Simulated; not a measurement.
# The substitutional impurity Tl_Al in AlN (P6_3mc) at charge 0

Aim: the structure, spin and electronic states of Tl_Al in AlN (P6_3mc) with charge 0. The model is a cell of 72 host atoms with 1 Al taken out and 1 Tl put in.

Program: an electronic-structure code. Level of theory: plane-wave PAW DFT, r2SCAN; relaxation and single points of a defect supercell. Results are calculated unless marked as measured.

## Step 1: The starting structure

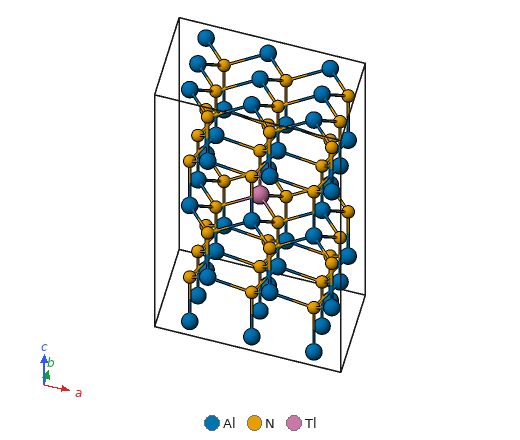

The starting structure, seen from a free direction (aluminium blue, nitrogen orange, thallium pink). Some periodic images of atoms are drawn too.

The cell holds 72 atoms: 35 Al, 36 N and 1 Tl. Cell: a = 9.320 Å, b = 9.320 Å, c = 9.956 Å, α = 90.0°, β = 90.0°, γ = 120.0°. It derives from AlN (space group P6_3mc). Nearest the centre at fractional (0.444, 0.556, 0.500): Tl34 at 0.00 Å, N11 at 1.89 Å, N43 at 1.89 Å, N35 at 1.89 Å, N40 at 1.90 Å, Al9 at 3.07 Å, Al13 at 3.07 Å, Al41 at 3.07 Å.

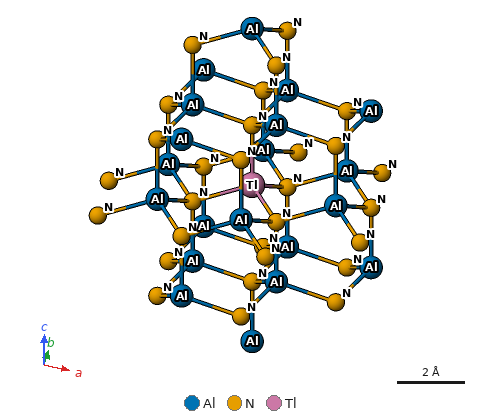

The atoms within 5 Å of the centre.

As a file:

```xyz
72
Lattice="9.3196 0.0000 0.0000 -4.6598 8.0710 0.0000 0.0000 0.0000 9.9565" Properties=species:S:1:pos:R:3 pbc="T T T"
Al    1.5533    0.8968    2.4852
Al    0.0000    1.7936    4.9743
N     1.5533    0.8968    4.3848
N     0.0000    1.7936    1.8957
Al    1.5533    0.8968    7.4634
Al    0.0000    1.7936    9.9525
N     1.5533    0.8968    9.3631
N     0.0000    1.7936    6.8739
Al    0.0000    3.5871    2.4852
Al   -1.5533    4.4839    4.9743
N     0.0000    3.5871    4.3848
N    -1.5533    4.4839    1.8957
Al    0.0000    3.5871    7.4634
Al   -1.5533    4.4839    9.9525
N     0.0000    3.5871    9.3631
N    -1.5533    4.4839    6.8739
Al   -1.5533    6.2774    2.4852
Al   -3.1065    7.1742    4.9743
N    -1.5533    6.2774    4.3848
N    -3.1065    7.1742    1.8957
Al   -1.5533    6.2774    7.4634
Al   -3.1065    7.1742    9.9525
N    -1.5533    6.2774    9.3631
N    -3.1065    7.1742    6.8739
Al    4.6598    0.8968    2.4852
Al    3.1065    1.7936    4.9743
N     4.6598    0.8968    4.3848
N     3.1065    1.7936    1.8957
Al    4.6598    0.8968    7.4634
Al    3.1065    1.7936    9.9525
N     4.6598    0.8968    9.3631
N     3.1065    1.7936    6.8739
Al    3.1065    3.5871    2.4852
Tl    1.5533    4.4839    4.9743
N     3.1065    3.5871    4.3848
N     1.5533    4.4839    1.8957
Al    3.1065    3.5871    7.4634
Al    1.5533    4.4839    9.9525
N     3.1065    3.5871    9.3631
N     1.5533    4.4839    6.8739
Al    1.5533    6.2774    2.4852
Al    0.0000    7.1742    4.9743
N     1.5533    6.2774    4.3848
N     0.0000    7.1742    1.8957
Al    1.5533    6.2774    7.4634
Al    0.0000    7.1742    9.9525
N     1.5533    6.2774    9.3631
N     0.0000    7.1742    6.8739
Al    7.7663    0.8968    2.4852
Al    6.2130    1.7936    4.9743
N     7.7663    0.8968    4.3848
N     6.2130    1.7936    1.8957
Al    7.7663    0.8968    7.4634
Al    6.2130    1.7936    9.9525
N     7.7663    0.8968    9.3631
N     6.2130    1.7936    6.8739
Al    6.2130    3.5871    2.4852
Al    4.6598    4.4839    4.9743
N     6.2130    3.5871    4.3848
N     4.6598    4.4839    1.8957
Al    6.2130    3.5871    7.4634
Al    4.6598    4.4839    9.9525
N     6.2130    3.5871    9.3631
N     4.6598    4.4839    6.8739
Al    4.6598    6.2774    2.4852
Al    3.1065    7.1742    4.9743
N     4.6598    6.2774    4.3848
N     3.1065    7.1742    1.8957
Al    4.6598    6.2774    7.4634
Al    3.1065    7.1742    9.9525
N     4.6598    6.2774    9.3631
N     3.1065    7.1742    6.8739
```

Screening for the image-charge correction: ε∞ = (4.49, 4.49, 4.72), ε0 = (8.15, 8.15, 9.65), computed on the host (DFPT, PBEsol, on the r2SCAN cell), and a cell off the functional's own equilibrium shifts the ionic part.

The cell's shortest repeat is 9.3 Å.

Spin is on, and the cell's moment is fixed at 2 μB.

## Step 2: Relaxation, r2SCAN

Random displacements of about 0.05 Å break the site symmetry at the start, so that the relaxation can reach a distorted minimum if there is one. Forces are taken at one point at (¼, ¼, ¼). The moment is locked at 2 μB to get this spin state; other moments, where tried, are runs of their own.

q0_M2.relax/input.yaml

```yaml
crystal:
  lattice:
    - [9.31956554, 9.0e-08, 0.0]
    - [-4.65978284, 8.07098046, 0.0]
    - [0.0, 0.0, 9.95647772]
  atoms:
    - { symbol: Al, position: [0.22222222, 0.11111111, 0.24960167] }
    - { symbol: Al, position: [0.11111111, 0.22222222, 0.49960167] }
    - { symbol: "N", position: [0.22222222, 0.11111111, 0.44039833] }
    - { symbol: "N", position: [0.11111111, 0.22222222, 0.19039833] }
    - { symbol: Al, position: [0.22222222, 0.11111111, 0.74960167] }
    - { symbol: Al, position: [0.11111111, 0.22222222, 0.99960167] }
    - { symbol: "N", position: [0.22222222, 0.11111111, 0.94039833] }
    - { symbol: "N", position: [0.11111111, 0.22222222, 0.69039833] }
    - { symbol: Al, position: [0.22222222, 0.44444444, 0.24960167] }
    - { symbol: Al, position: [0.11111111, 0.55555556, 0.49960167] }
    - { symbol: "N", position: [0.22222222, 0.44444444, 0.44039833] }
    - { symbol: "N", position: [0.11111111, 0.55555556, 0.19039833] }
    - { symbol: Al, position: [0.22222222, 0.44444444, 0.74960167] }
    - { symbol: Al, position: [0.11111111, 0.55555556, 0.99960167] }
    - { symbol: "N", position: [0.22222222, 0.44444444, 0.94039833] }
    - { symbol: "N", position: [0.11111111, 0.55555556, 0.69039833] }
    - { symbol: Al, position: [0.22222222, 0.77777778, 0.24960167] }
    - { symbol: Al, position: [0.11111111, 0.88888889, 0.49960167] }
    - { symbol: "N", position: [0.22222222, 0.77777778, 0.44039833] }
    - { symbol: "N", position: [0.11111111, 0.88888889, 0.19039833] }
    - { symbol: Al, position: [0.22222222, 0.77777778, 0.74960167] }
    - { symbol: Al, position: [0.11111111, 0.88888889, 0.99960167] }
    - { symbol: "N", position: [0.22222222, 0.77777778, 0.94039833] }
    - { symbol: "N", position: [0.11111111, 0.88888889, 0.69039833] }
    - { symbol: Al, position: [0.55555556, 0.11111111, 0.24960167] }
    - { symbol: Al, position: [0.44444444, 0.22222222, 0.49960167] }
    - { symbol: "N", position: [0.55555556, 0.11111111, 0.44039833] }
    - { symbol: "N", position: [0.44444444, 0.22222222, 0.19039833] }
    - { symbol: Al, position: [0.55555556, 0.11111111, 0.74960167] }
    - { symbol: Al, position: [0.44444444, 0.22222222, 0.99960167] }
    - { symbol: "N", position: [0.55555556, 0.11111111, 0.94039833] }
    - { symbol: "N", position: [0.44444444, 0.22222222, 0.69039833] }
    - { symbol: Al, position: [0.55555556, 0.44444444, 0.24960167] }
    - { symbol: Tl, position: [0.44444444, 0.55555556, 0.49960167] }
    - { symbol: "N", position: [0.55555556, 0.44444444, 0.44039833] }
    - { symbol: "N", position: [0.44444444, 0.55555556, 0.19039833] }
    - { symbol: Al, position: [0.55555556, 0.44444444, 0.74960167] }
    - { symbol: Al, position: [0.44444444, 0.55555556, 0.99960167] }
    - { symbol: "N", position: [0.55555556, 0.44444444, 0.94039833] }
    - { symbol: "N", position: [0.44444444, 0.55555556, 0.69039833] }
    - { symbol: Al, position: [0.55555556, 0.77777778, 0.24960167] }
    - { symbol: Al, position: [0.44444444, 0.88888889, 0.49960167] }
    - { symbol: "N", position: [0.55555556, 0.77777778, 0.44039833] }
    - { symbol: "N", position: [0.44444444, 0.88888889, 0.19039833] }
    - { symbol: Al, position: [0.55555556, 0.77777778, 0.74960167] }
    - { symbol: Al, position: [0.44444444, 0.88888889, 0.99960167] }
    - { symbol: "N", position: [0.55555556, 0.77777778, 0.94039833] }
    - { symbol: "N", position: [0.44444444, 0.88888889, 0.69039833] }
    - { symbol: Al, position: [0.88888889, 0.11111111, 0.24960167] }
    - { symbol: Al, position: [0.77777778, 0.22222222, 0.49960167] }
    - { symbol: "N", position: [0.88888889, 0.11111111, 0.44039833] }
    - { symbol: "N", position: [0.77777778, 0.22222222, 0.19039833] }
    - { symbol: Al, position: [0.88888889, 0.11111111, 0.74960167] }
    - { symbol: Al, position: [0.77777778, 0.22222222, 0.99960167] }
    - { symbol: "N", position: [0.88888889, 0.11111111, 0.94039833] }
    - { symbol: "N", position: [0.77777778, 0.22222222, 0.69039833] }
    - { symbol: Al, position: [0.88888889, 0.44444444, 0.24960167] }
    - { symbol: Al, position: [0.77777778, 0.55555556, 0.49960167] }
    - { symbol: "N", position: [0.88888889, 0.44444444, 0.44039833] }
    - { symbol: "N", position: [0.77777778, 0.55555556, 0.19039833] }
    - { symbol: Al, position: [0.88888889, 0.44444444, 0.74960167] }
    - { symbol: Al, position: [0.77777778, 0.55555556, 0.99960167] }
    - { symbol: "N", position: [0.88888889, 0.44444444, 0.94039833] }
    - { symbol: "N", position: [0.77777778, 0.55555556, 0.69039833] }
    - { symbol: Al, position: [0.88888889, 0.77777778, 0.24960167] }
    - { symbol: Al, position: [0.77777778, 0.88888889, 0.49960167] }
    - { symbol: "N", position: [0.88888889, 0.77777778, 0.44039833] }
    - { symbol: "N", position: [0.77777778, 0.88888889, 0.19039833] }
    - { symbol: Al, position: [0.88888889, 0.77777778, 0.74960167] }
    - { symbol: Al, position: [0.77777778, 0.88888889, 0.99960167] }
    - { symbol: "N", position: [0.88888889, 0.77777778, 0.94039833] }
    - { symbol: "N", position: [0.77777778, 0.88888889, 0.69039833] }
  host:
    repeats: [3, 3, 2]
    atoms:
      - { symbol: Al, position: [0.66666667, 0.33333333, 0.49920333] }
      - { symbol: Al, position: [0.33333333, 0.66666667, 0.99920333] }
      - { symbol: "N", position: [0.66666667, 0.33333333, 0.88079667] }
      - { symbol: "N", position: [0.33333333, 0.66666667, 0.38079667] }
basis:
  ecutwfc: 500
  xc_grid: 2
hamiltonian:
  xc: r2scan
  pseudopotentials: { kind: paw, paw: { folder: soft_1 } }
kpoints:
  mp_grid: { grid: [1, 1, 1], shift: [0.25, 0.25, 0.25] }
magnetization:
  spin_polarized: true
  initial_magnetization: 2
  spin_locking: { lock_magnetization: hard }
scf:
  occupations: { method: fixed }
  max_iter: 60
output:
  forces: true
  charged_corrections:
    epsilon: [4.49, 4.49, 4.72]
    static_epsilon: [8.15, 8.15, 9.65]
    defect_position: [0.444444, 0.555556, 0.499602]
relax:
  f_tol: 0.02
  max_steps: 80
  random_displacement: { amplitude: 0.05, seed: 4939 }
checkpoint:
  write: "../q0_M2.relax.run"
  compress: false
  write_wavefunctions: true
  write_every: 100000
```

Launch:

```sh
$ dft run input.yaml --threads 4 --pin off --max-ram 15073MiB --backend cpu --events-out ev --progress --plain --runs-dir out
```

Numbers of over 12 decimals in the logs are rounded to 6 here.

Output:

```text
[... repeated set-up lines and file paths are left out, and long positions are rounded to six places ...]
Warning: This run holds its total moment fixed (magnetization.spin_locking.lock_magnetization: hard) and mixes its density by anderson or broyden (scf.mixing.algorithm, typed or taken by auto). [...]
Engine: dft, aarch64-unknown-linux-gnu
Pseudopotentials: kind: paw
Pseudopotential: Al, paw, valence charge 3, recommended cutoff 500 eV (meta_gga), soft_1/Al.paw
Pseudopotential: N, paw, valence charge 5, recommended cutoff 500 eV (meta_gga), soft_1/N.paw
Pseudopotential: Tl, paw, valence charge 13, recommended cutoff 500 eV (meta_gga), soft_1/Tl.paw
Functional definition: r2SCAN
  parameter k0 = 0.174
  parameter k1 = 0.065
  parameter a1 = 4.9479
  exchange = r2scan_x(k0 = k0, k1 = k1, a1 = a1)
  correlation = r2scan_c
Crystal: 72 atoms, lattice volume = 748.907 Å³
Basis set: ecut = 500 eV, 18913 PW (Γ), exchange–correlation on 144×144×150 points (8 copies of the dense FFT grid, shifted against one another)
Bands: 222, of which v1, the nominal top of the filled ones, is band 149 counted from 1 (148 counted from 0)
Symmetry: 1 space group operations
k-points: 1
Non-local potential: Al, projectors of the file, l = 0: 2, l = 1: 2, l = 2: 1
Non-local potential: N, projectors of the file, l = 0: 2, l = 1: 2, l = 2: 1
Non-local potential: Tl, projectors of the file, l = 0: 2, l = 1: 2, l = 2: 2, l = 3: 1
PAW form: soft (Blöchl's): semilocal exchange-correlation on the pseudo side does not see the compensation charge
PAW frozen core: Al, regenerated for the run's functional (the file was generated under x = pbe(κ = 0.804, μ = 0.219515), c = pbe(β = 0.066725))
PAW frozen core: N, regenerated for the run's functional (the file was generated under x = pbe(κ = 0.804, μ = 0.219515), c = pbe(β = 0.066725))
PAW frozen core: Tl, regenerated for the run's functional (the file was generated under x = pbe(κ = 0.804, μ = 0.219515), c = pbe(β = 0.066725))
PAW one-centre angular grid: Al, 302 points (default); XC on 160 Gauss nodes
PAW one-centre angular grid: N, 302 points (default); XC on 160 Gauss nodes
PAW one-centre angular grid: Tl, 590 points (default); XC on 160 Gauss nodes
Initial density: superposition of atomic densities (chi_scale 0.1, normalization cell, long waves kept (reshape's long-wave potential 0.33 eV rms))
Starting moments: Σ|m| = 2 μB on 72 of 72 sites
Initial wavefunctions: pseudopotential atomic-orbital guess
Functional: x = r2scan, c = r2scan; τ floored in thin density (d = 2e-4 eV/Å³)
SCF iter   1: F=—  HF=-44365.806112 eV  |F-HF|=—  |Δ(HF+E_count)|=         —  Δρ=6.74e-2 (↑6.74e-2 ↓6.60e-2)  dr2=1.67e2  dr2_τ=4.84e0  dr2_m=8.85e-2  M=2.000 μB ∫|m|=2.004 μB  β_m=1.20  ethr=3.10e-3  ⟨swp⟩=4.0  Hψ=1518  notcnv=0  defer=134
preconditioner: auto → Resta (q_TF=auto, 2.340 Å⁻¹)  ε∞=3.3  [insulator: Δε(μ)=0.088 eV  Ē_g=15.412 eV  n_scr=162 (ndim 8)  ℏωp=23.4 eV  f_vac=0.000  ε∞_Penn≈3.3]
spin=Collinear: Resta preconditioning applied to the charge; magnetization (m = ρ↑ − ρ↓) channel mixes plain (no charge-response kernel on spin).
SCF iter   2: F=—  HF=-44332.839135 eV  |F-HF|=—  |Δ(HF+E_count)|=    3.30e1  Δρ=3.50e-2 (↑3.47e-2 ↓3.50e-2)  dr2=4.49e1  dr2_τ=3.83e-1  dr2_m=9.63e-2  M=2.000 μB ∫|m|=2.126 μB  β_m=1.20  ethr=3.10e-3  ⟨swp⟩=3.0  Hψ=774  notcnv=0  defer=139  κ⁻¹=1.0e0(r=1)
SCF iter   3: F=—  HF=-44328.349594 eV  |F-HF|=—  |Δ(HF+E_count)|=    4.49e0  Δρ=1.78e-2 (↑1.78e-2 ↓1.75e-2)  dr2=6.05e0  dr2_τ=6.66e-2  dr2_m=2.98e-2  M=2.000 μB ∫|m|=2.145 μB  β_m=1.20  ethr=3.10e-3  ⟨swp⟩=3.0  Hψ=623  notcnv=0  defer=140  κ⁻¹=7.4e-2(r=2)
SCF iter   4: F=—  HF=-44329.035272 eV  |F-HF|=—  |Δ(HF+E_count)|=   6.86e-1  Δρ=1.19e-2 (↑1.19e-2 ↓1.19e-2)  dr2=2.09e0  dr2_τ=3.12e-2  dr2_m=3.07e-3  M=2.000 μB ∫|m|=2.087 μB  β_m=1.20  ethr=2.03e-3  ⟨swp⟩=2.0  Hψ=469  notcnv=0  defer=138  κ⁻¹=7.8e-3(r=3)
[...]
relax step   6: F+E_penalty+E_count = -44336.70353624 eV  Δ(F+E_penalty+E_count) = -2.440e-3 eV  max|allowed force component| = 6.343e-2 eV/Å  Δτ_max = 0.0172 Å  (7 SCF iters, dr2 threshold 9.99e-7 eV, accepted)
relax step   7: F+E_penalty+E_count = -44336.70385853 eV  Δ(F+E_penalty+E_count) = -3.223e-4 eV  max|allowed force component| = 8.871e-3 eV/Å  Δτ_max = 0.0049 Å  (7 SCF iters, accepted)
NSCF: frozen V_eff on 1 k-points
[...]
SCF 8 converged in 2 iterations: F = -44336.703859 eV  dr2 = 7.41e-9
NSCF: frozen V_eff on 1 k-points
[...]
SCF converged after 2 iterations
Stability not checked: this state was not tested for a lower state beside it, because the mixer in use, unlike msr1, does not test its closes by its own steps (another_mixer; see scf.mixing.algorithm and scf.lower_state_search)
Magnetization: 2.0000 μB (150.0000 up, 148.0000 down)
Absolute magnetization: 2.2410 μB (∫|ρ↑−ρ↓|, with the PAW one-centre terms)
Spin contamination: 0.0099 ħ² per cell (⟨S²⟩ above its minimum at these occupations)
Per-site moments (μB) at R_I (Å): [(0.000215026, 0.774703), (-0.000650595, 0.755308), (0.00212328, 0.778231), [... 69 left out ...]
Free energy (F): -44336.703859 eV
Harris-Foulkes:  -44336.703859 eV  (|F-HF|=2.48e-9)
Internal energy: -44336.703859 eV  (E = F + TS)
E sigma→0 (E₀):  -44336.703859 eV
Fermi energy:    9.062981 (↑ 10.272775, ↓ 7.421668) eV
--- Per-component energies (eV) ---
  E_band       = 463.756228
  E_kinetic    = 5940.151274
  E_local      = -8536.580620  (includes V_loc(G=0)·N_el)
  E_nonlocal   = 1884.387171
  E_hartree    = 3214.350263
  E_xc         = -3609.112998
  E_vxc        = -4351.698812  (∫ρ·V_xc dr)
  E_paw        = -31521.686459  (= ΣΔE_a)
  E_vpaw       = -1135.730175  (= ΣTr[D̂ρ^β])
  E_aug_tail   = 0.000284  (compensation charges beyond the density's cutoff)
  E_vtau       = 234.526563  (kinetic-family band-sum trace: ∫τ·v_τ [+ j·A + Jᵃ·Aᵃ] dr)
  E_ewald      = -11706.084210
  E_core_change = -2.128563  (= ΣΔE_core)
  E_smearing   = -0.000000  (= −TS)
  E_closure    = -0.000000  (closes the sum)
  Σ components = -44336.703859   (vs F -44336.703859, Δ=0.00e0)
--- Forces (eV/Å), atoms counted from 1 ---
  atom   1  Al     0.00003211     0.00153791    -0.00166305
  atom   2  Al    -0.00167636     0.00105052    -0.00322090
  [... 6 atoms left out ...]
  atom   9  Al    -0.00022652    -0.00160382    -0.00537170
  [... 1 atom left out ...]
  atom  11  N      0.00557259     0.00153762     0.00740295
  [... 1 atom left out ...]
  atom  13  Al    -0.00058980    -0.00134669     0.00028178
  [... 20 atoms left out ...]
  atom  34  Tl     0.00159759     0.00113241     0.00214547
  atom  35  N     -0.00396374     0.00116661     0.00535789
  [... 1 atom left out ...]
  atom  37  Al     0.00073927     0.00076482    -0.00186789
  [... 2 atoms left out ...]
  atom  40  N     -0.00247549    -0.00325443    -0.00547180
  atom  41  Al     0.00154733    -0.00051606    -0.00461319
  [... 1 atom left out ...]
  atom  43  N      0.00132860     0.00183147     0.00145800
  [... 1 atom left out ...]
  atom  45  Al     0.00160502    -0.00162953     0.00171457
  [... 27 atoms left out ...]
  max |Σ_I F_I| component: 5.56e-2 eV/Å
--- Band table (eV) ---
  k-point 0 ↑: bands = ["-8.6705", "-8.3807", "-8.2272", "-8.0993", [... 214 left out ...] "18.2993", "18.3977", "18.4619", "18.6279"]
  k-point 0 ↓: bands = ["-8.5289", "-8.2134", "-8.2068", "-8.0472", [... 214 left out ...] "18.3295", "18.4197", "18.5002", "18.7168"]
--- Relaxed structure (7 steps of the walk, 7 accepted, 0 SCFs on fresh bases) ---
  F+E_penalty+E_count = -44336.70385853 eV   max|allowed force component| = 8.871e-3 eV/Å
  atoms:
    - { symbol: Al, position: [0.222360, 0.110250, 0.248981] }
    - { symbol: Al, position: [0.108034, 0.218869, 0.498385] }
    [... 6 atoms left out ...]
    - { symbol: Al, position: [0.217186, 0.441239, 0.241255] }
    [... 1 atom left out ...]
    - { symbol: N, position: [0.185092, 0.424823, 0.425176] }
    [... 1 atom left out ...]
    - { symbol: Al, position: [0.213484, 0.439584, 0.757990] }
    [... 20 atoms left out ...]
    - { symbol: Tl, position: [0.443503, 0.556112, 0.500862] }
    - { symbol: N, position: [0.572645, 0.427324, 0.425984] }
    [... 1 atom left out ...]
    - { symbol: Al, position: [0.560373, 0.439575, 0.758368] }
    [... 2 atoms left out ...]
    - { symbol: N, position: [0.444999, 0.555217, 0.749912] }
    - { symbol: Al, position: [0.558768, 0.782780, 0.241293] }
    [... 1 atom left out ...]
    - { symbol: N, position: [0.575115, 0.814666, 0.425355] }
    [... 1 atom left out ...]
    - { symbol: Al, position: [0.560569, 0.786660, 0.758128] }
    [... 27 atoms left out ...]
```

Wall time 3.7 min (4 threads of Arm Neoverse V2, shared host); peak memory 2.8 GiB.

(Continued in part 2 of 2.)

[Logs are printed without paths, hosts, clocks, repeated set-up lines and the standing remarks that a program may print on its own settings, such as how far it seeks lower states.]

[Hosts, paths, dates, database ids (printed as entryN), source tags and the programs' standing remarks are cut or masked in the printed files.]

[A defect's name tells the site on which it was built; relaxed atoms can leave that site.]

[For some hosts the program warned that the k-mesh of the response run may be too coarse for force constants and the static dielectric constant; such warnings are not shown here.]
